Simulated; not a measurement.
**Where I_F puts its levels in the gap of Rb2SiF6 (Fm-3m)**

Wanted: the transition levels of a substitutional impurity in Rb2SiF6 (Fm-3m), from a cell of 72 host atoms with 1 F taken out and 1 I put in.

Method: place-levels on LDA runs: charge-transition levels and formation energies with image-charge correction and potential alignment at the atomic sites.

## (1) Starting point

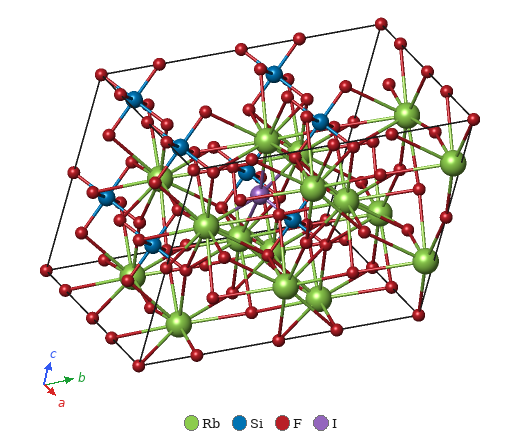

The starting structure, seen slightly off an axis (rubidium green, silicon blue, fluorine red, iodine purple). Bonds to atoms that aren't drawn are left out. Some periodic images of atoms are drawn too.

The cell holds 72 atoms: 16 Rb, 8 Si, 47 F and 1 I. Its edges and angles: a = 11.513 Å, b = 11.513 Å, c = 11.513 Å, α = 60.0°, β = 60.0°, γ = 60.0°. It derives from Rb2SiF6 (space group Fm-3m). Nearest the centre at fractional (0.396, 0.396, 0.604): I15 at 0.00 Å, Si66 at 1.69 Å, F44 at 2.39 Å, F22 at 2.39 Å, F52 at 2.39 Å, F36 at 2.39 Å, Rb1 at 2.90 Å, Rb29 at 2.90 Å.

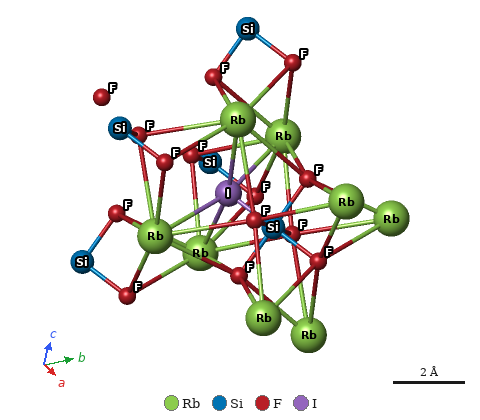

The atoms within 5 Å of the centre. Bonds to atoms that aren't drawn are left out.

Structure file:

```xyz
72
Lattice="0.0000 8.1406 8.1406 8.1406 0.0000 8.1406 8.1406 8.1406 0.0000" Properties=species:S:1:pos:R:3 pbc="T T T"
Rb    6.1055    6.1055    6.1055
Rb    2.0352    2.0352    2.0352
Si    0.0000    0.0000    0.0000
F     4.0703    6.4512    4.0703
F     4.0703    4.0703    1.6894
F     4.0703    4.0703    6.4512
F     4.0703    1.6894    4.0703
F     6.4512    4.0703    4.0703
F     1.6894    4.0703    4.0703
Rb   10.1758   10.1758    6.1055
Rb    6.1055    6.1055    2.0352
Si    4.0703    4.0703    0.0000
F     8.1406   10.5215    4.0703
F     8.1406    8.1406    1.6894
I     8.1406    8.1406    6.4512
F     8.1406    5.7598    4.0703
F    10.5215    8.1406    4.0703
F     5.7598    8.1406    4.0703
Rb   10.1758    6.1055   10.1758
Rb    6.1055    2.0352    6.1055
Si    4.0703    0.0000    4.0703
F     8.1406    6.4512    8.1406
F     8.1406    4.0703    5.7598
F     8.1406    4.0703   10.5215
F     8.1406    1.6894    8.1406
F    10.5215    4.0703    8.1406
F     5.7598    4.0703    8.1406
Rb   14.2461   10.1758   10.1758
Rb   10.1758    6.1055    6.1055
Si    8.1406    4.0703    4.0703
F    12.2109   10.5215    8.1406
F    12.2109    8.1406    5.7598
F    12.2109    8.1406   10.5215
F    12.2109    5.7598    8.1406
F    14.5918    8.1406    8.1406
F     9.8301    8.1406    8.1406
Rb    6.1055   10.1758   10.1758
Rb    2.0352    6.1055    6.1055
Si    0.0000    4.0703    4.0703
F     4.0703   10.5215    8.1406
F     4.0703    8.1406    5.7598
F     4.0703    8.1406   10.5215
F     4.0703    5.7598    8.1406
F     6.4512    8.1406    8.1406
F     1.6894    8.1406    8.1406
Rb   10.1758   14.2461   10.1758
Rb    6.1055   10.1758    6.1055
Si    4.0703    8.1406    4.0703
F     8.1406   14.5918    8.1406
F     8.1406   12.2109    5.7598
F     8.1406   12.2109   10.5215
F     8.1406    9.8301    8.1406
F    10.5215   12.2109    8.1406
F     5.7598   12.2109    8.1406
Rb   10.1758   10.1758   14.2461
Rb    6.1055    6.1055   10.1758
Si    4.0703    4.0703    8.1406
F     8.1406   10.5215   12.2109
F     8.1406    8.1406    9.8301
F     8.1406    8.1406   14.5918
F     8.1406    5.7598   12.2109
F    10.5215    8.1406   12.2109
F     5.7598    8.1406   12.2109
Rb   14.2461   14.2461   14.2461
Rb   10.1758   10.1758   10.1758
Si    8.1406    8.1406    8.1406
F    12.2109   14.5918   12.2109
F    12.2109   12.2109    9.8301
F    12.2109   12.2109   14.5918
F    12.2109    9.8301   12.2109
F    14.5918   12.2109   12.2109
F     9.8301   12.2109   12.2109
```

Screening for the image-charge correction: ε∞ = 2.05, ε0 = 4.75, computed on the host (DFPT, LDA).

The cell's shortest repeat is 11.5 Å.

## (2) The runs of each charge state

Levels follow from differences of total energies between charge states, each relaxed by itself.

The atoms start from small random displacements, which break the site symmetry. Forces are taken at one point at (¼, ¼, ¼). The cell holds 1 electron more than the neutral one, with a uniform background that keeps it neutral on the whole. The electron count is odd, so at least one spin is unpaired; this run locks the moment at 1 μB.

One of the inputs; charge, spin and start change from state to state.

File qm1_M1.relax/input.yaml:

```yaml
crystal:
  lattice:
    - [0.0, 4.07031613, 4.07031613]
    - [4.07031613, 0.0, 4.07031613]
    - [4.07031613, 4.07031613, 0.0]
  atoms:
    - { symbol: Rb, position: [0.75, 0.75, 0.75] }
    - { symbol: Rb, position: [0.25, 0.25, 0.25] }
    - { symbol: Si, position: [0.0, 0.0, 0.0] }
    - { symbol: F, position: [0.79246745, 0.20753255, 0.79246745] }
    - { symbol: F, position: [0.20753255, 0.20753255, 0.79246745] }
    - { symbol: F, position: [0.79246745, 0.79246745, 0.20753255] }
    - { symbol: F, position: [0.20753255, 0.79246745, 0.20753255] }
    - { symbol: F, position: [0.20753255, 0.79246745, 0.79246745] }
    - { symbol: F, position: [0.79246745, 0.20753255, 0.20753255] }
  supercell: [2, 2, 2]
  defects: [{ substitution: { at: 14, symbol: I } }]
total_charge: -1
basis:
  ecutwfc: 420
  xc_grid: 2
hamiltonian:
  xc: lda
kpoints:
  mp_grid: { grid: [1, 1, 1], shift: [0.25, 0.25, 0.25] }
magnetization:
  spin_polarized: true
  initial_magnetization: 1
  spin_locking: { lock_magnetization: hard }
scf:
  occupations: { method: fixed }
  max_iter: 60
output:
  forces: true
  charged_corrections: { epsilon: 2.05, static_epsilon: 4.75 }
relax:
  f_tol: 0.02
  max_steps: 80
  random_displacement: { seed: 5010 }
checkpoint:
  write: "../qm1_M1.relax.run"
  compress: false
  write_wavefunctions: true
  write_every: 100000
```

Started as:

```console
> dft run input.yaml --threads 4 --pin off --max-ram 6594MiB --backend cpu --events-out ev --progress --plain --runs-dir out
```

The run of this state that the levels use, under LDA:

File qm1_M1.point/input.yaml:

```yaml
crystal:
  checkpoint: "../qm1_M1.relax.run"
  host: checkpoint
total_charge: -1
basis:
  ecutwfc: 420
  xc_grid: 2
hamiltonian:
  xc: lda
kpoints:
  mp_grid: { grid: [1, 1, 1], shift: [0.25, 0.25, 0.25] }
magnetization:
  spin_polarized: true
  initial_magnetization: 1
  spin_locking: { lock_magnetization: hard }
scf:
  occupations: { method: fixed }
  max_iter: 60
output:
  forces: true
  eigenvalues: true
  charged_corrections:
    epsilon: 2.05
    static_epsilon: 4.75
    defect_position: [0.398113, 0.398113, 0.601887]
  eigenstates: { localisation: true }
  populations: true
  efg: {}
  band_densities: [{ bands: [v1, v1] }, { bands: [c1, c1] }]
  write_density: true
  write_potential: true
  volumetric_format: npy
  elf: true
checkpoint:
  write: "../qm1_M1.point.run"
  compress: false
  write_wavefunctions: false
  write_every: 100000
```

Relaxations under LDA at one point at (¼, ¼, ¼); times on 4 threads of Arm Neoverse V2, shared host:

| charge | moment (μB) | occupations | outcome | steps | largest displacement against the far atoms (Å) | time |
| --- | --- | --- | --- | --- | --- | --- |
| −1 | 1 | fixed | converged | 8 | 1.05 | 4.1 min |
| 0 | 0 | fixed | converged | 8 | 0.93 | 2 min |
| +1 | 1 | fixed | converged | 14 | 1.38 | 10 min |

Single points under LDA at one point at (¼, ¼, ¼); times on 4 threads of Arm Neoverse V2, shared host:

| charge | moment (μB) | occupations | outcome | time |
| --- | --- | --- | --- | --- |
| −1 | 1 | fixed | converged | 72 s |
| 0 | 0 | fixed | converged | 32 s |
| +1 | 1 | fixed | converged | 79 s |

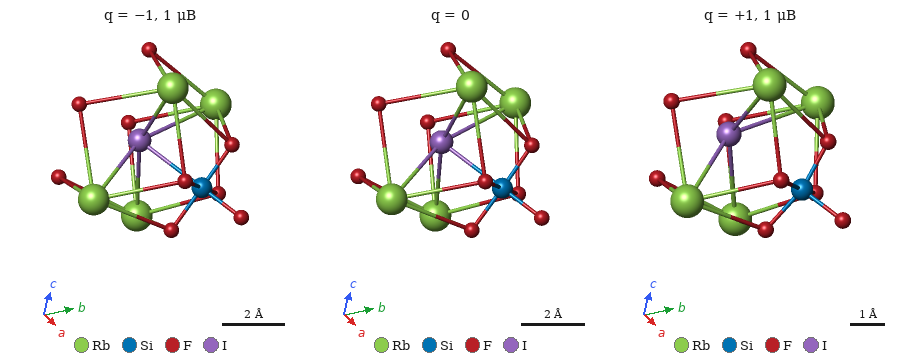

The structures near the centre after relaxation with LDA, by charge.

Distances (Å) from I15 to the nearest atoms after relaxation with LDA:

| charge | moment (μB) | 1. | 2. | 3. | 4. | 5. | 6. |
| --- | --- | --- | --- | --- | --- | --- | --- |
| −1 | 1 | Si 2.67 | F 2.96 | F 2.96 | F 2.96 | F 2.96 | F 3.16 |
| 0 | 0 | Si 2.60 | F 3.00 | F 3.00 | F 3.00 | F 3.00 | F 3.08 |
| +1 | 1 | F 2.61 | F 2.61 | F 2.88 | F 2.89 | Si 2.94 | F 3.19 |

## (3) Placing the levels, LDA

A charged cell interacts with its images and the background, and its potential has another zero than the host's. place-levels removes the first by a point-charge model, screened by the static dielectric constant since the ions have relaxed around the charge, and the second by comparing potentials at atoms far from the defect.

The host is a run of the defect-free crystal in the same cutoffs, grids and k-points, so that basis and sampling errors cancel in part in the differences. The host is run in a cell of 9 atoms on a matching mesh. Its band edges are searched through the zone by a band path, so the gap is smaller than, or equal to, that on the mesh. Chemical potentials are energies per atom of F (F2 molecule) and I (solid I2 (Cmce)), run with the same functional and cutoff.

File levels.point.yaml:

```yaml
host:
  run: host.point.run
states: [qm1_M1.point.run, q0.point.run, qp1_M1.point.run]
geometry_from:
  qm1_M1.point.run: qm1_M1.relax.run
  q0.point.run: q0.relax.run
  qp1_M1.point.run: qp1_M1.relax.run
  host.point.run: host.relax.run
chemical_potentials:
  F:
    energy: -790.693682
    dataset: <sha256 of the dataset>
  I:
    energy: -7355.860241
    dataset: <sha256 of the dataset>
```

Started as:

```console
> dft place-levels levels.point.yaml -- --threads 4 --pin off --max-ram 6594MiB
```

Numbers of over 12 decimals in the logs are rounded to 6 here.

What it wrote:

```text
[... repeated set-up lines and file paths are left out, and long positions are rounded to six places ...]
(+1/0) 2.036 eV above the valence edge, 5.517 eV under the conduction edge
(0/-1) 7.623 eV above the valence edge (+8.067 eV without the band-filling correction), in the conduction band
formation energy of charge +1: +3.301 eV with the Fermi level at the valence edge
formation energy of charge 0: +5.337 eV with the Fermi level at the valence edge
formation energy of charge -1: +12.960 eV with the Fermi level at the valence edge
  edges by lda, gap 7.553 eV; the host is sampled to repeats of 11.51 Å
  the defect's cells are sampled to repeats of 11.51 Å, like sampling
  charge +1: -100363.4149 eV with its correction of +0.702 eV, at epsilon 4.75, aligned at sites: +0.2753 eV, mean over 24 atomic sites at or beyond 5.76 Å from the host's site at [0.3962, 0.3962, 0.6038] by the defect at [0.3981, 0.3981, 0.6019], with [...]
  charge 0: +0.000 eV for its dipole among its images, +0.021 omitted
  charge -1: -100350.8227 eV with its correction of +0.031 eV, at epsilon 4.75, aligned at sites: +0.3956 eV, mean over 24 atomic sites at or beyond 5.76 Å from the host's site at [0.3962, 0.3962, 0.6038] by the defect at [0.3981, 0.3981, 0.6019], with [...]
  of states[2] (qp1_M1.point.run): how wide its charge is, is not read beside other atoms or cores, and a band state would take no correction. [...]
  of states[1] (q0.point.run): its alignment with the host at atomic sites is doubtful: the mean over the far sites moves by +0.0824 eV from their farther parts to their nearer, more than 0.05 eV. [...]
  of states[0] (qm1_M1.point.run): how wide its charge is, is not read beside other atoms or cores, and a band state would take no correction. [...]
```

Run time: 0.19 s. Hardware: 4 threads of Arm Neoverse V2, shared host.

Under LDA the gap is 7.55 eV, (+1/0) 2.04, (0/−1) 7.62 (outside the gap) (with band filling) eV.

Levels between the charges placed, in eV above the valence top:

|  | gap (eV) | (+1/0) | (0/−1) |
| --- | --- | --- | --- |
| LDA | 7.55 | 2.04 | 7.62 |

Corrections by state:

| charge | moment (μB) | image terms and alignment (eV) | band filling (eV) | ε used | over the lowest of its charge, as the program ranks them, band filling apart (eV) |
| --- | --- | --- | --- | --- | --- |
| +1 | 1.0 | 0.702 | - | 4.75 | 0.000 |
| 0 | 0.0 | 0.000 | - | - | 0.000 |
| −1 | 1.0 | 0.031 | -0.444 | 4.75 | 0.000 |

From the program's caveats on the states, each cut to its opening words:

- charge +1 (1 μB), −1 (1 μB): how wide its charge is, is not read beside other atoms or cores, and a band state would take no correction
- charge +1 (1 μB): it set out from the moments of a save, which an earlier run chose
- charge 0: its alignment with the host at atomic sites is doubtful: the mean over the far sites moves by +0.0824 eV from their farther parts to their nearer, more than [...]
- charge −1 (1 μB): a band-filling correction moves a carrier to the host's band edge, which changes its energy by -0.444 eV

Chemical potentials of the elements' reference phases, run alike. Formation energy by charge state (elemental references; gap 7.55 eV):

| charge | at valence top (eV) | at conduction bottom (eV) | correction included (eV) |
| --- | --- | --- | --- |
| +1 | 3.30 | 10.85 | 0.70 |
| 0 | 5.34 | 5.34 | 0.00 |
| −1 | 12.96 | 5.41 | -0.41 |

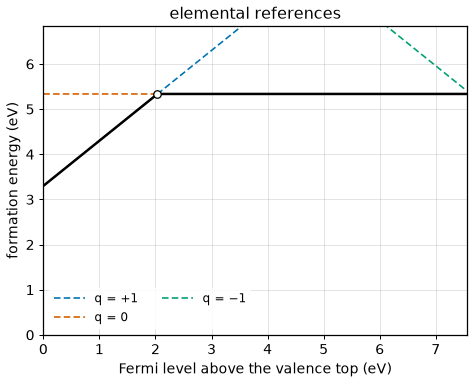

Formation energy against Fermi level; the thick line follows the lowest charge state and circles mark the transition levels.

The charge transition levels (eV, zero at the valence-band top of the host):

|  | conduction bottom | valence top |
| --- | --- | --- |
| I_F | 7.55 | 0.00 |

|  | level | energy (eV) |
| --- | --- | --- |
| I_F | (+1/0) | 2.04 |
| I_F | (0/−1) | 7.62 |

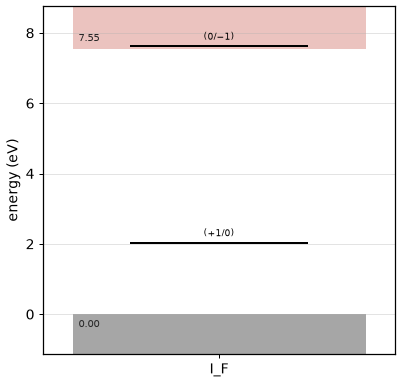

Charge transition levels. Shaded: valence and conduction bands.

## (4) place-levels, PBEsol

PBEsol on the same structure is run to see how far the result rests on the functional, though not on the errors that semilocal functionals share.

qm1_M1.pbesol/input.yaml, as its differences from qm1_M1.point/input.yaml of step 2:

```diff
@@ -8,3 +8,3 @@
 hamiltonian:
-  xc: lda
+  xc: pbesol
 kpoints:
@@ -16,3 +16,3 @@
 scf:
-  occupations: { method: fixed }
+  occupations: { method: fermi_dirac, width: 0.01 }
   max_iter: 60
@@ -32,5 +32,5 @@
   volumetric_format: npy
-  elf: true
 checkpoint:
-  write: "../qm1_M1.point.run"
+  read: "../qm1_M1.relax.run"
+  write: "../qm1_M1.pbesol.run"
   compress: false
```

The job ended after 68 s (4 threads; peak memory 3.7 GiB).

File levels.pbesol.yaml:

```yaml
host:
  run: host.pbesol.run
states: [qm1_M1.pbesol.run, q0.pbesol.run, qp1_M1.pbesol.run]
geometry_from:
  qm1_M1.pbesol.run: qm1_M1.relax.run
  q0.pbesol.run: q0.relax.run
  qp1_M1.pbesol.run: qp1_M1.relax.run
  host.pbesol.run: host.relax.run
chemical_potentials:
  F:
    energy: -797.642924
    dataset: <sha256 of the dataset>
  I:
    energy: -7432.288513
    dataset: <sha256 of the dataset>
```

Started as:

```console
> dft place-levels levels.pbesol.yaml -- --threads 4 --pin off --max-ram 6594MiB
```

What it wrote:

```text
(+1/0) 1.971 eV above the valence edge, 5.812 eV under the conduction edge
[...]
formation energy of charge +1: +3.567 eV with the Fermi level at the valence edge
formation energy of charge 0: +5.537 eV with the Fermi level at the valence edge
formation energy of charge -1: +13.332 eV with the Fermi level at the valence edge
  edges by pbesol, gap 7.782 eV; the host is sampled to repeats of 11.51 Å
[... the lines on each state left out ...]
```

The job ended after 0.19 s (4 threads).

Under PBEsol the gap is 7.78 eV, (+1/0) 1.97, (0/−1) 7.79 (outside the gap) (with band filling) eV; the stage before (LDA) gave a gap of 7.55 eV and levels within 0.17 eV of these.

## (5) Side by side

Levels between neighbouring charges, in eV above each run's own valence top:

|  | gap (eV) | (+1/0) | (0/−1) | CPU time a state at this stage (restarts are quicker than cold starts) |
| --- | --- | --- | --- | --- |
| LDA, (¼, ¼, ¼) | 7.55 | 2.04 | 7.62 | 3.9 min |
| PBEsol on LDA structures, (¼, ¼, ¼) | 7.78 | 1.97 | 7.79 | 3.4 min |

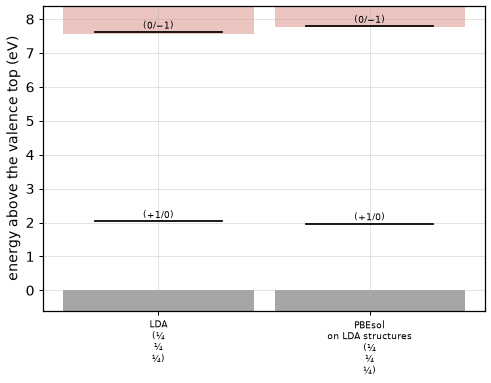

Levels between stable charges at each rung, each against its own band edges (shaded).

## (6) Outcome

* gap of the host: 7.55 eV (LDA)
* level (plus 1/0): 2.04 eV above the valence top
* level (0/minus 1): 7.62 eV above the valence top, past the conduction bottom (8.07 eV above the valence top without the band-filling term)
* lowest of the charges placed, just above the valence top (0.02 eV): +1
* lowest of the charges placed, just below the conduction bottom (0.02 eV): 0
* lowest formation energy at mid-gap of the charges run, elemental references: 5.34 eV

What this shows: Of the charges placed (−1, 0 and +1), the lowest changes at 2.04 eV (+1/0) above the valence top, in a gap of 7.55 eV. Charges above +1 were not placed, so these runs say nothing of levels that involve them. States placed: +1 at 1 μB; 0 at 0 μB; −1 at 1 μB. Other spin states or structures, where not listed, weren't placed. The program finds carriers beyond a band edge of the host and adds a band-filling term at charge −1 (-0.44 eV); steps to such a charge show no bound level, and a defect level inside a band would be read the same way. At charge −1, 0 and +1 the atom put in ends up to 1.3 Å from its starting place, so the name tells the start alone and the levels can join different sites. I is taken at its element; compounds, which aren't counted here, bound the chemical potentials and would shift these formation energies. The program doubts the alignment of potentials for at least one state, a sign that the cell is small. Limits: one k-point off the zone centre stands for the whole zone; LDA makes the gap too small and tends to spread out bound carriers; where a gas molecule sets a chemical potential or the host's formation energy, its binding is uncorrected; spin–orbit coupling, which can matter with heavy atoms, is left out.

[Logs are printed without paths, hosts, clocks, repeated set-up lines and the standing remarks that a program may print on its own settings, such as how far it seeks lower states.]

[Hosts, paths, dates, database ids (printed as entryN), source tags and the programs' standing remarks are cut or masked in the printed files.]

[Where a table of states has a column of steps, it counts the stored structures, which are thinned; the runs took as many ionic steps or more.]

[A defect's name tells the site on which it was built; relaxed atoms can leave that site.]

[For some hosts the program warned that the k-mesh of the response run may be too coarse for force constants and the static dielectric constant; such warnings are not shown here.]
